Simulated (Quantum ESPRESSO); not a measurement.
# Bands of Mg₂Ge along high-symmetry lines

Mg₂Ge in the cubic space group Fm3̄m; a = 6.378 Å. These bands were taken from a PBE calculation by Quantum ESPRESSO (a plane-wave cutoff of 1578 eV). Dots are the computed points. Zero is the top of the valence band.

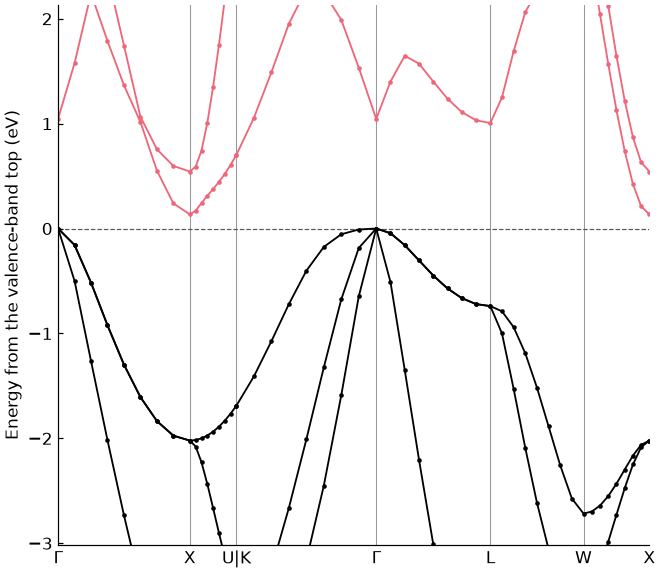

On the lines shown, the highest filled state is at Γ, the lowest empty one at X. That makes an indirect gap of 0.13 eV. Vertical transitions start at 1.05 eV, at Γ. PBE as a rule gives too small a gap, so the measured one is probably larger. Spin–orbit coupling isn't included.

Wall times in the study that this comes from, which may hold more runs than are used here (Quantum ESPRESSO's pw.x, PBE, Mg2Ge, 3 atoms, cutoff 116 Ry), all on 4 MPI ranks of Arm Neoverse V1, shared host:

| run | k-mesh | wall time |
| --- | --- | --- |
| SCF | 6×6×6 | 16 s |
| bands at fixed density | – | 11 s |

Each time is that of one step. Some steps read the files of earlier runs, which need not all be listed here.

[This study's Quantum ESPRESSO runs used version 7.5.]
